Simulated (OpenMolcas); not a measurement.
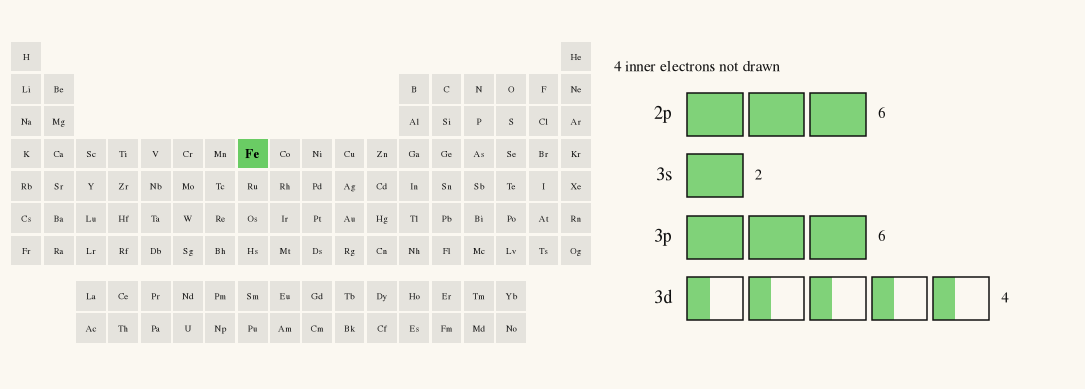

Fig. 1: Left, the place of iron in the periodic table; right, the outer shells of the leading configuration of the lowest level: a box for each of the 2l + 1 orbitals, shaded by the share of the shell that is filled, with the electron count at the right.

**Fe⁴⁺: multiconfigurational calculation**

- system: Fe⁴⁺, among 8 point charges of −1.6 e at 1.79 Å, cube (Oh), whose field is part of the energies.
- method: state-averaged SS-CASPT2, IPEA shift 0.25, imaginary shift 0.1 hartree, closed shells 3s 3p correlated, active space 4 electrons in the shell 3d, basis ANO-RCC-VDZP, DKH2 scalar Hamiltonian, spin-orbit coupling by RASSI with atomic mean-field integrals (OpenMolcas)

**Results in brief**

| quantity | value |
| --- | --- |
| outcome | converged; degenerate states are split by up to 375 cm⁻¹ |
| energy of the lowest spin-free term | −1282.87365 hartree |
| energy of the lowest spin-orbit level | −1282.87584 hartree |
| CASPT2 correlation energy | −0.2310 hartree |
| largest spread among components of a term | 375.2 cm⁻¹ |
| lowest reference weight | 0.956 |
| hardware | 1 thread of Arm Neoverse V2, 24 GiB of memory available, shared host |
| wall time | 5 s |

**Remarks**

The components of ¹T1, which symmetry makes degenerate, are split by 375 cm⁻¹ in CASPT2, and those of 16 more by over 50 cm⁻¹. This is an artefact; the levels of such states rest on averages and are uncertain by about as much. To bear in mind: point charges lack covalency, field too small at true ligand charges; small active space favours high spin, ground spin may be wrong.

**Input file**
```
&GATEWAY
Coord
1

Fe 0.0 0.0 0.0
Basis=ANO-RCC-VDZP
Group=XYZ
NoMove
AngMom=0.0 0.0 0.0
AMFI
XField
4 Angstrom 0
1.033457 1.033457 1.033457 -1.600000
1.033457 1.033457 -1.033457 -1.600000
1.033457 -1.033457 1.033457 -1.600000
1.033457 -1.033457 -1.033457 -1.600000
&SEWARD
&RASSCF
FileOrb=start.orb
Symmetry=1
Spin=5
nActEl=4 0 0
Inactive=3 6
Ras2=5 0
CIRoot=5 5 1
SDav=5
CIMx=300
Iter=120 100
PrWF=0.3
OrbListing=Nothing
MaxOrb=0
>>> COPY $Project.JobIph JOB001
&RASSCF
FileOrb=start.orb
Symmetry=1
Spin=3
nActEl=4 0 0
Inactive=3 6
Ras2=5 0
CIRoot=45 45 1
SDav=45
CIMx=300
Iter=120 100
PrWF=0.3
OrbListing=Nothing
MaxOrb=0
>>> COPY $Project.JobIph JOB002
&RASSCF
FileOrb=start.orb
Symmetry=1
Spin=1
nActEl=4 0 0
Inactive=3 6
Ras2=5 0
CIRoot=50 50 1
SDav=50
CIMx=300
Iter=120 100
PrWF=0.3
OrbListing=Nothing
MaxOrb=0
>>> COPY $Project.JobIph JOB003
&RASSI
NrOfJobIphs=3 5 45 50
1 2 3 4 5
1 2 3 4 5 6 7 8 9 10 11 12 13 14 15 16 17 18 19 20 21 22 23 24 25 26 27
28 29 30 31 32 33 34 35 36 37 38 39 40 41 42 43 44 45
1 2 3 4 5 6 7 8 9 10 11 12 13 14 15 16 17 18 19 20 21 22 23 24 25 26 27
28 29 30 31 32 33 34 35 36 37 38 39 40 41 42 43 44 45 46 47 48 49 50
IphNames
JOB001
JOB002
JOB003
EJob
SpinOrbit
DIPRint=1.0
SOCoupling=1000.0
Subsets=2
Property=9
'ANGMOM' 1 'ANGMOM' 2 'ANGMOM' 3 'MLTPL  1' 1 'MLTPL  1' 2 'MLTPL  1' 3
'AMFI' 1 'AMFI' 2 'AMFI' 3
SOProperty=3
'ANGMOM' 1 'ANGMOM' 2 'ANGMOM' 3
>>> COPY JOB001 $Project.JobIph
&CASPT2
Multistate=5 1 2 3 4 5
NoMult
Frozen=2 3
IPEA=0.25
Imaginary=0.1
MaxIter=60
WThr=0.0 0.3 0.05
PrWF=0.5
NoMix
>>> COPY JOB002 $Project.JobIph
&CASPT2
Multistate=45 1 2 3 4 5 6 7 8 9 10 11 12 13 14 15 16 17 18 19 20 21 22
23 24 25 26 27 28 29 30 31 32 33 34 35 36 37 38 39 40 41 42 43 44 45
NoMult
Frozen=2 3
IPEA=0.25
Imaginary=0.1
MaxIter=60
WThr=0.0 0.3 0.05
PrWF=0.5
NoMix
>>> COPY JOB003 $Project.JobIph
&CASPT2
Multistate=50 1 2 3 4 5 6 7 8 9 10 11 12 13 14 15 16 17 18 19 20 21 22
23 24 25 26 27 28 29 30 31 32 33 34 35 36 37 38 39 40 41 42 43 44 45 46
47 48 49 50
NoMult
Frozen=2 3
IPEA=0.25
Imaginary=0.1
MaxIter=60
WThr=0.0 0.3 0.05
PrWF=0.5
NoMix
```

The file start.orb holds starting orbitals from an earlier step. A driver script formed the levels outside the program, from RASSI's spin-orbit matrix and the CASPT2 energies (for multi-state variants, the effective Hamiltonian), averaged over the components of each term or state. The log and the time are those of the CASPT2 step.

Run as:
```bash
OMP_NUM_THREADS=1 MOLCAS_MEM=1689 MOLCAS_PROJECT=a pymolcas a.inp > a.log  # once for each step of the input, in one work folder
```

**The program's output (extracts)**
```
--- CASPT2 ---
Orbital specifications:
      -----------------------

      Symmetry species                           1   2
                                                ag  au
      Frozen orbitals                            2   3
      Inactive orbitals                          1   3
      Active orbitals                            5   0
      Secondary orbitals                         7  13
      Deleted orbitals                           0   0
      Number of basis functions                 15  19
Type of calculation                        SS-CASPT2
      Fock operator                              state-specific
      IPEA shift                                 0.25
      Real shift                                 0.00
      Imaginary shift                            0.10
      The input orbitals will be transformed to quasi-canonical
Reference energy:       -1282.6426179359
      E2 (Non-variational):      -0.2309661272
      Shift correction:          -0.0000494800
      E2 (Variational):          -0.2310156071
      Total energy:           -1282.8736335431
      Residual norm:              0.0000009968
      Reference weight:           0.96882
      Contributions to the CASPT2 correlation energy
      Active & Virtual Only:         -0.0251187456
      One Inactive Excited:          -0.1146923227
      Two Inactive Excited:          -0.0911550588
Reference energy:       -1282.6426179359
      E2 (Non-variational):      -0.2309991303
      Shift correction:          -0.0000495221
      E2 (Variational):          -0.2310486524
      Total energy:           -1282.8736665884
      Residual norm:              0.0000009945
      Reference weight:           0.96881
      Contributions to the CASPT2 correlation energy
      Active & Virtual Only:         -0.0251189844
      One Inactive Excited:          -0.1147251247
      Two Inactive Excited:          -0.0911550212
::    CASPT2 Root  1     Total energy:  -1282.87363354
::    CASPT2 Root  2     Total energy:  -1282.87366659
::    CASPT2 Root  3     Total energy:  -1282.87366104
::    CASPT2 Root  4     Total energy:  -1282.86083734
::    CASPT2 Root  5     Total energy:  -1282.86092243
--- CASPT2 ---
Orbital specifications:
      -----------------------

      Symmetry species                           1   2
                                                ag  au
      Frozen orbitals                            2   3
      Inactive orbitals                          1   3
      Active orbitals                            5   0
      Secondary orbitals                         7  13
      Deleted orbitals                           0   0
      Number of basis functions                 15  19
Type of calculation                        SS-CASPT2
      Fock operator                              state-specific
      IPEA shift                                 0.25
      Real shift                                 0.00
      Imaginary shift                            0.10
      The input orbitals will be transformed to quasi-canonical
Reference energy:       -1282.5266689052
      E2 (Non-variational):      -0.2325940380
      Shift correction:          -0.0000530584
      E2 (Variational):          -0.2326470964
      Total energy:           -1282.7593160016
      Residual norm:              0.0000002197
      Reference weight:           0.96838
      Contributions to the CASPT2 correlation energy
      Active & Virtual Only:         -0.0250405533
      One Inactive Excited:          -0.1188918048
      Two Inactive Excited:          -0.0886616799
Reference energy:       -1282.5266689052
      E2 (Non-variational):      -0.2326326662
      Shift correction:          -0.0000531063
      E2 (Variational):          -0.2326857725
      Total energy:           -1282.7593546778
      Residual norm:              0.0000002248
      Reference weight:           0.96837
      Contributions to the CASPT2 correlation energy
      Active & Virtual Only:         -0.0250554864
      One Inactive Excited:          -0.1189085296
      Two Inactive Excited:          -0.0886686501
::    CASPT2 Root  1     Total energy:  -1282.75931600
::    CASPT2 Root  2     Total energy:  -1282.75935468
::    CASPT2 Root  3     Total energy:  -1282.75935731
::    CASPT2 Root  4     Total energy:  -1282.75424849
::    CASPT2 Root  5     Total energy:  -1282.75502781
::    CASPT2 Root  6     Total energy:  -1282.75440869
::    CASPT2 Root  7     Total energy:  -1282.75171432
::    CASPT2 Root  8     Total energy:  -1282.75171430
::    CASPT2 Root  9     Total energy:  -1282.75016354
::    CASPT2 Root 10     Total energy:  -1282.74465207
::    CASPT2 Root 11     Total energy:  -1282.74502402
::    CASPT2 Root 12     Total energy:  -1282.74716456
::    CASPT2 Root 13     Total energy:  -1282.74729006
::    CASPT2 Root 14     Total energy:  -1282.74728443
::    CASPT2 Root 15     Total energy:  -1282.74202836
::    CASPT2 Root 16     Total energy:  -1282.74202048
::    CASPT2 Root 17     Total energy:  -1282.74200330
::    CASPT2 Root 18     Total energy:  -1282.73370601
::    CASPT2 Root 19     Total energy:  -1282.73370943
::    CASPT2 Root 20     Total energy:  -1282.73523039
::    CASPT2 Root 21     Total energy:  -1282.73625126
::    CASPT2 Root 22     Total energy:  -1282.73201534
::    CASPT2 Root 23     Total energy:  -1282.73194027
::    CASPT2 Root 24     Total energy:  -1282.73193486
::    CASPT2 Root 25     Total energy:  -1282.72464520
::    CASPT2 Root 26     Total energy:  -1282.72490779
::    CASPT2 Root 27     Total energy:  -1282.71778932
::    CASPT2 Root 28     Total energy:  -1282.71591762
::    CASPT2 Root 29     Total energy:  -1282.71592352
::    CASPT2 Root 30     Total energy:  -1282.71591249
--- CASPT2 ---
Orbital specifications:
      -----------------------

      Symmetry species                           1   2
                                                ag  au
      Frozen orbitals                            2   3
      Inactive orbitals                          1   3
      Active orbitals                            5   0
      Secondary orbitals                         7  13
      Deleted orbitals                           0   0
      Number of basis functions                 15  19
Type of calculation                        SS-CASPT2
      Fock operator                              state-specific
      IPEA shift                                 0.25
      Real shift                                 0.00
      Imaginary shift                            0.10
      The input orbitals will be transformed to quasi-canonical
Reference energy:       -1282.4766493962
      E2 (Non-variational):      -0.2323034663
      Shift correction:          -0.0000483227
      E2 (Variational):          -0.2323517890
      Total energy:           -1282.7090011853
      Residual norm:              0.0000007213
      Reference weight:           0.96935
      Contributions to the CASPT2 correlation energy
      Active & Virtual Only:         -0.0245660946
      One Inactive Excited:          -0.1197582035
      Two Inactive Excited:          -0.0879791682
Reference energy:       -1282.4687921745
      E2 (Non-variational):      -0.2351696693
      Shift correction:          -0.0000525164
      E2 (Variational):          -0.2352221857
      Total energy:           -1282.7040143601
      Residual norm:              0.0000000954
      Reference weight:           0.96810
      Contributions to the CASPT2 correlation energy
      Active & Virtual Only:         -0.0240797962
      One Inactive Excited:          -0.1250041007
      Two Inactive Excited:          -0.0860857724
::    CASPT2 Root  1     Total energy:  -1282.70900119
::    CASPT2 Root  2     Total energy:  -1282.70401436
::    CASPT2 Root  3     Total energy:  -1282.70390166
::    CASPT2 Root  4     Total energy:  -1282.70230480
::    CASPT2 Root  5     Total energy:  -1282.69486283
::    CASPT2 Root  6     Total energy:  -1282.69509779
::    CASPT2 Root  7     Total energy:  -1282.69489606
::    CASPT2 Root  8     Total energy:  -1282.69372565
::    CASPT2 Root  9     Total energy:  -1282.69356828
::    CASPT2 Root 10     Total energy:  -1282.68505570
::    CASPT2 Root 11     Total energy:  -1282.68396874
::    CASPT2 Root 12     Total energy:  -1282.68458242
::    CASPT2 Root 13     Total energy:  -1282.68476483
::    CASPT2 Root 14     Total energy:  -1282.69533445
::    CASPT2 Root 15     Total energy:  -1282.69307910
::    CASPT2 Root 16     Total energy:  -1282.69247551
::    CASPT2 Root 17     Total energy:  -1282.69229741
::    CASPT2 Root 18     Total energy:  -1282.68208947
::    CASPT2 Root 19     Total energy:  -1282.68243083
::    CASPT2 Root 20     Total energy:  -1282.67977336
::    CASPT2 Root 21     Total energy:  -1282.67982716
::    CASPT2 Root 22     Total energy:  -1282.67990498
::    CASPT2 Root 23     Total energy:  -1282.67733014
::    CASPT2 Root 24     Total energy:  -1282.65291241
::    CASPT2 Root 25     Total energy:  -1282.65298425
::    CASPT2 Root 26     Total energy:  -1282.65296191
::    CASPT2 Root 27     Total energy:  -1282.63609787
::    CASPT2 Root 28     Total energy:  -1282.63622769
::    CASPT2 Root 29     Total energy:  -1282.61910234
::    CASPT2 Root 30     Total energy:  -1282.61487621
```

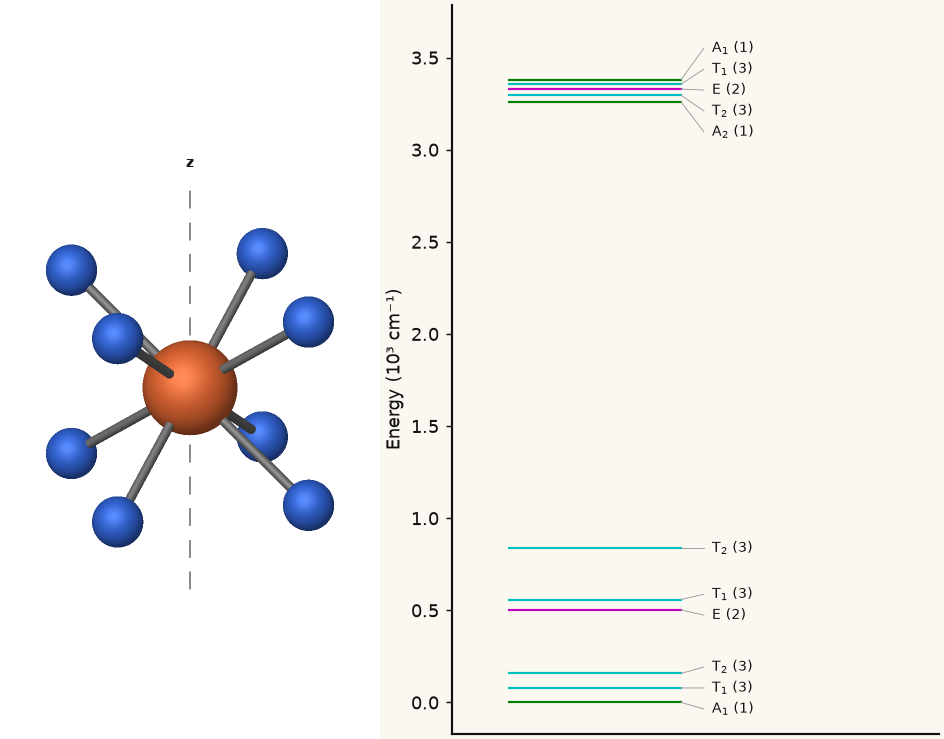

Fig. 2: Fe⁴⁺ (3d⁴) among 8 point charges of −1.6 e at 1.79 Å, arranged as: cube (Oh), with its levels. Labels give the representation in O, Td, D4 or D3 as the site allows (double group for half-integer spin) where it could be assigned and, in brackets, the degeneracy; spin-free states, where drawn, share the zero of the spin-orbit levels. The ground level is A₁, non-degenerate, 100 % from states of spin multiplicity 5. The next level lies at 79 cm⁻¹ (T₁).
